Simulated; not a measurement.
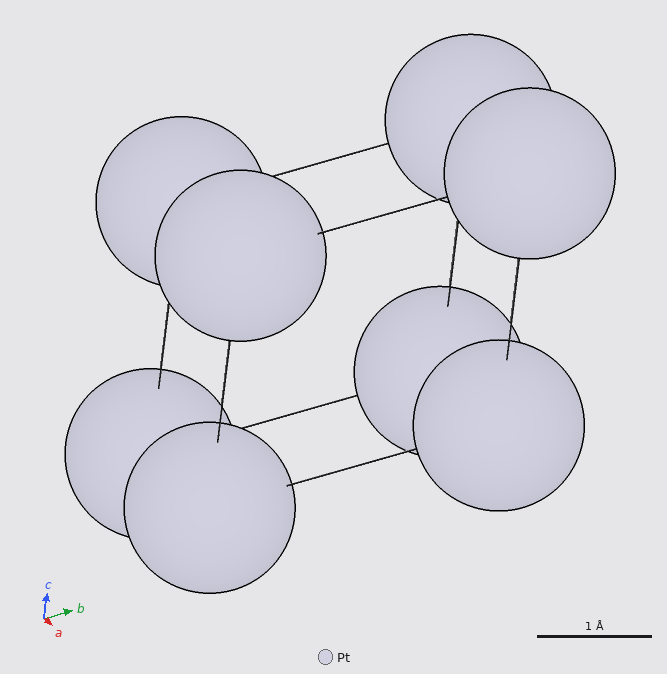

A spheres-only picture of a crystal structure, seen slightly off an axis. The edges of the simulation cell are marked.

Input file:
```yaml
crystal:
  lattice:
    - [0.0, 2.055795, 1.9579]
    - [2.055795, 0.0, 1.9579]
    - [2.055795, 2.055795, 0.0]
  atoms:
    - { symbol: Pt, position: [0.0, 0.0, 0.0] }
basis:
  ecutwfc: 500
kpoints:
  mp_grid: { grid: [20, 20, 20] }
hamiltonian:
  xc: r2scan
scf:
  occupations: { method: gaussian, width: 0.15 }
output:
  forces: true
  stress: true
  eigenvalues: true
```
Run as:
```sh
dft run input.yaml --threads 1 --pin off --max-ram 2560MiB --backend cpu --events-out ev --progress --plain --runs-dir out
```

Level of theory and settings: unnamed code, DFT r2SCAN, scalar-relativistic, plane waves, PAW, a plane-wave cutoff of 500 eV, a 20×20×20 grid in reciprocal space, Gaussian smearing of 0.15 eV, no spin polarisation.

Question: Does it come out as a metal, or with a gap?

Answer: A metal: bands cross the Fermi level.

Question: Under what pressure is the structure?

Answer: The computed pressure is -17.0 GPa (stretched: it would shrink). The stress isn't hydrostatic: its largest component is 17.7 GPa.

The structure comes from a measured structure from the Crystallography Open Database. The cell was then strained or its atoms displaced on purpose. It was the input of a calculation with the program.

At this level of theory the run's own cell isn't at rest (stretched, at -17 GPa), so its distances can differ from those at equilibrium, the more so the softer the solid.

The r2SCAN single point behind this took 15 s on one thread of Intel Xeon Platinum 8259CL (Skylake/Cascade Lake), with a peak memory of 0.52 GiB. The host was shared with other jobs. The program was a development build.
